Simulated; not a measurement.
# An interface of Pd on WS2

This session takes WS2 and sets out to relax bulk Pd, strain Pd to the base's plane, then build the interface, and read its line-up and energy.

Computed with an electronic-structure code (DFT PBE+D3(BJ), scalar-relativistic, plane waves, PAW, unless a step's input says otherwise).

2 further runs of the same task are left out: 2 set aside as unsound or not needed.

**The experiment to reproduce.**

“Dislocation healing during hydrogen absorption and desorption in palladium”, 2022, arxiv:2204.14071 quotes, for a bulk crystal of Pd at 293.15 K: lattice constant a 3.8902 ± 0.0006 Å.

How close the calculation comes is told below.

**1. Starting point**

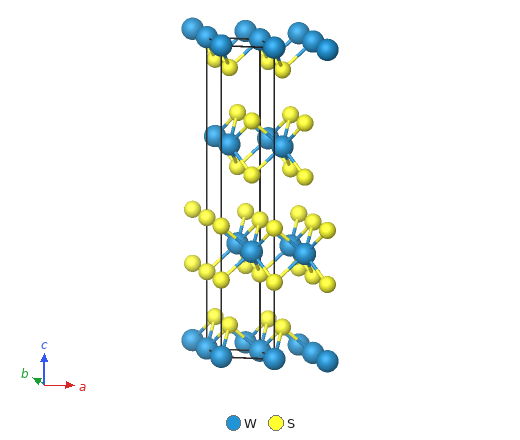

The starting structure, seen slightly off an axis (tungsten blue, sulfur yellow). 2×2×1 cells are drawn. Atoms on the faces are drawn again on the opposite ones. The cell drawn here is the conventional one.

As a file:

```cif
data_structure
_symmetry_space_group_name_H-M 'P 1'
_symmetry_Int_Tables_number 1
_cell_length_a 6.3084
_cell_length_b 6.3084
_cell_length_c 6.3084
_cell_angle_alpha 28.983
_cell_angle_beta 28.983
_cell_angle_gamma 28.983
_cell_volume 52.13
loop_
_atom_site_label
_atom_site_type_symbol
_atom_site_fract_x
_atom_site_fract_y
_atom_site_fract_z
_atom_site_occupancy
W1 W 0.99934 0.99934 0.99934 1
S1 S 0.75278 0.75278 0.75278 1
S2 S 0.57918 0.57918 0.57918 1
```

It is the result of an earlier relaxation at this level (volume 17.38 Å³/atom; gap on the mesh: 0.91 eV).

**2. The film's bulk: Pd**

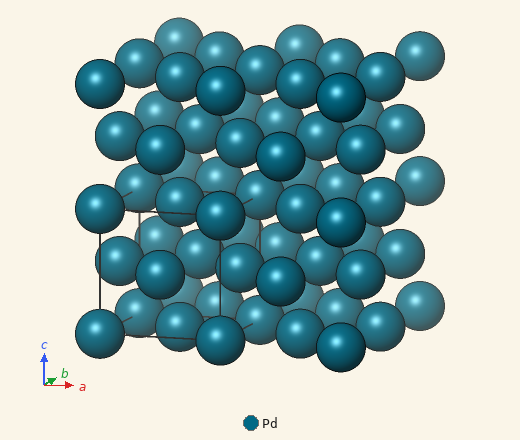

Bulk Pd as given (palladium blue).

**3. Probe: one point at the start (Pd)**

File input.yaml:

```yaml
crystal:
  lattice:
    - [0.0, 1.9449, 1.9449]
    - [1.9449, 0.0, 1.9449]
    - [1.9449, 1.9449, 0.0]
  atoms:
    - { symbol: Pd, position: [0.0, 0.0, 0.0] }
basis:
  ecutwfc: 420
kpoints:
  mp_grid: { grid: [8, 8, 8] }
hamiltonian:
  xc: pbe
  dispersion: d3bj
scf:
  occupations: { method: gaussian, width: 0.1 }
output:
  forces: true
  stress: true
  eigenvalues: true
```

Run with:

```
> dft run input.yaml --threads 8 --pin off --max-ram 20480MiB --backend cpu --events-out ev --progress --plain --runs-dir out
```

The log of the run (excerpt; [...] marks lines left out):

```text
Warning: RAYON_NUM_THREADS=8 ignored (pool sized by the plan → 8); use --threads N
[...]
Pseudopotentials: kind: paw
Pseudopotential: Pd, paw, valence charge 18, recommended cutoff 420 eV (normal), Pd.paw
Functional definition: PBE
[...]
Crystal: 1 atoms, lattice volume = 14.714 Å³
Basis set: ecut = 420 eV, 283 PW (Γ), exchange–correlation on 40×40×40 points (8 copies of the dense FFT grid, shifted against one another)
Bands: 13, of which v1, the nominal top of the filled ones, is band 9 counted from 1 (8 counted from 0)
Symmetry: 48 space group operations
Space group: Fm-3m (ITA 225), of the structure as read, at distance tolerance 2.5e-5 Å
k-points: 29 of 512
[...]
SCF converged after 6 iterations
Free energy (F): -6973.488506 eV
[...]
E sigma→0 (E₀):  -6973.482745 eV
Entropy (-TS):   -0.011522 eV (-11.522 meV/atom)
Fermi energy:    19.993955 eV
[...]
--- Forces (eV/Å), atoms counted from 1 ---
  atom   1  Pd    -0.00000000     0.00000000     0.00000000
[...]
--- Stress (GPa, compression-positive) ---
        0.874914       0.000000       0.000000
        0.000000       0.874914       0.000000
        0.000000      -0.000000       0.874914
  P = ⅓ Tr σ = 0.8749 GPa (8.749 kbar)
--- Band table (eV; the first three rows and the last of 29) ---
  k-point 0: bands = ["-64.1952", "-29.6981", "-29.6981", "-29.6981", "12.7150", "17.0677", "17.0677", "17.0677", "18.6844", "18.6844", "36.9114", "41.6251", "41.6251"]
[...]
```

Wall time 0.15 s (8 threads of Intel Xeon 6975P-C (Granite Rapids), shared host); peak memory 0.33 GiB.

From the probe: pressure 0.9 GPa, largest force 0.00 eV/Å, gap on this mesh none (metal). The gap decides the next run's mesh: 18×18×18 points.

**4. Relaxing cell and atoms (Pd)**

input.yaml, as its differences from that of step 3:

```diff
@@ -10,3 +10,3 @@
 kpoints:
-  mp_grid: { grid: [8, 8, 8] }
+  mp_grid: { grid: [18, 18, 18] }
 hamiltonian:
@@ -20 +20,6 @@
   eigenvalues: true
+relax:
+  adjacent_minimum: "off"
+  f_tol: 0.005
+  max_steps: 80
+  cell: { stress_tol: 0.05 }
```

Run with:

```
> dft run input.yaml --threads 8 --pin off --max-ram 20480MiB --backend cpu --events-out ev --progress --plain --runs-dir out
```

The log of the run (excerpt; [...] marks lines left out):

```text
Warning: RAYON_NUM_THREADS=8 ignored (pool sized by the plan → 8); use --threads N
[...]
[... 3 set-up lines as earlier in the session ...]
[...]
Crystal: 1 atoms, lattice volume = 14.714 Å³
Basis set: ecut = 420 eV, 283 PW (Γ), exchange–correlation on 40×40×40 points (8 copies of the dense FFT grid, shifted against one another)
[...]
--- Relaxed structure (2 steps of the walk, 2 accepted, 1 SCFs on fresh bases) ---
  F+E_penalty+E_count = -6973.51415260 eV   max|allowed force component| = 0.000e0 eV/Å   (the final SCF, on the basis selected at the relaxed cell)
  cell:  # Å, volume = 14.7072 Å³
    - [-2.085917925966632e-34, 1.9446131561509234, 1.9446131561509234]
    - [1.9446131561509234, 2.5476860164477963e-35, 1.9446131561509234]
    - [1.9446131561509234, 1.9446131561509234, -3.025377144531756e-35]
  atoms:
    - { symbol: Pd, position: [0.0, 0.0, 0.0] }
```

Wall time 0.66 s (8 threads of Intel Xeon 6975P-C (Granite Rapids), shared host); peak memory 0.38 GiB.

Relaxation path:

```
step  energy from step 1 (eV/cell)  largest force component (eV/Å)  pressure (GPa)  volume (Å³)
   1                        0.0000                          0.0000           -0.05        14.71
   2                        0.0000                          0.0000            0.04        14.71
   3                        0.0000                          0.0000            0.04        14.71
```

Step 1 is the start. Step 3 repeats the geometry before it on a plane-wave basis chosen anew for that cell, so its energy need not be comparable with the rows above.

Lengths and angles in the start's conventional setting:

|  | before | after | change |
| --- | --- | --- | --- |
| a (Å) | 3.890 | 3.889 | 0.0 % |
| b (Å) | 3.890 | 3.889 | 0.0 % |
| c (Å) | 3.890 | 3.889 | 0.0 % |
| volume (Å³/atom) | 14.71 | 14.71 | 0.0 % |
| shortest distance (Å) | 2.751 | 2.750 | 0.0 % |
| space group (0.01 Å) | Fm-3m | Fm-3m | same |

The run keeps the 48 symmetry operations of the start, so it could not have lowered the symmetry.

**5. Band edges and mean potential of the bulk**

File input.yaml:

```yaml
crystal:
  lattice:
    - [1.5786015691, 0.9114060408, 6.0393060326]
    - [-1.5786015691, 0.9114060408, 6.0393060326]
    - [0.0, -1.8228120817, 6.0393060326]
  atoms:
    - { symbol: W, position: [-0.0006554632, -0.0006554632, -0.0006554632] }
    - { symbol: S, position: [0.7527776224, 0.7527776224, 0.7527776224] }
    - { symbol: S, position: [0.5791778408, 0.5791778408, 0.5791778408] }
basis:
  ecutwfc: 420
kpoints:
  mp_grid: { grid: [12, 12, 12] }
  band_path: { path: [VBM, CBM], npoints: 2 }
hamiltonian:
  xc: pbe
  dispersion: d3bj
scf:
  occupations: { method: gaussian, width: 0.02 }
output:
  forces: true
  stress: true
  eigenvalues: true
  write_density: true
  write_potential: true
  elf: true
  volumetric_format: npy
```

Run with:

```
> dft run input.yaml --threads 8 --pin off --max-ram 20480MiB --backend cpu --events-out ev --progress --plain --runs-dir out
```

The log of the run (excerpt; [...] marks lines left out):

```text
Warning: RAYON_NUM_THREADS=8 ignored (pool sized by the plan → 8); use --threads N
[...]
[... 1 set-up line as earlier in the session ...]
Pseudopotential: W, paw, valence charge 14, recommended cutoff 420 eV (normal), W.paw
Pseudopotential: S, paw, valence charge 6, recommended cutoff 420 eV (normal), S.paw
[... 1 set-up line as earlier in the session ...]
[...]
Crystal: 3 atoms, lattice volume = 52.134 Å³
[...]
  atom   3  S     -0.00000000     0.00000000    -0.00085938
[...]
--- Stress (GPa, compression-positive) ---
        0.026651       0.000000       0.000000
        0.000000       0.026651       0.000000
        0.000000       0.000000       0.025268
  P = ⅓ Tr σ = 0.0262 GPa (0.262 kbar)
--- Band table (eV; the first three rows and the last of 189) ---
  k-point 0: bands = ["-62.4629", "-26.7645", "-26.5826", "-26.5826", "-3.5872", "-1.5259", "4.3493", "8.6199", "8.6199", "9.8321", "9.8321", "10.7560", "10.8324", "14.2998", "14.2998", "14.6116", "14.6116"]
[...]
```

Run time: 2.1 s. Hardware: 8 threads of Intel Xeon 6975P-C (Granite Rapids), shared host; peak memory 0.61 GiB.

It gives the reference energy and the valence top over the mean potential, needed to line up the bands later. Its energy with the smearing taken to zero: -4064.2196 eV/atom.

[end of part 1 of 3]
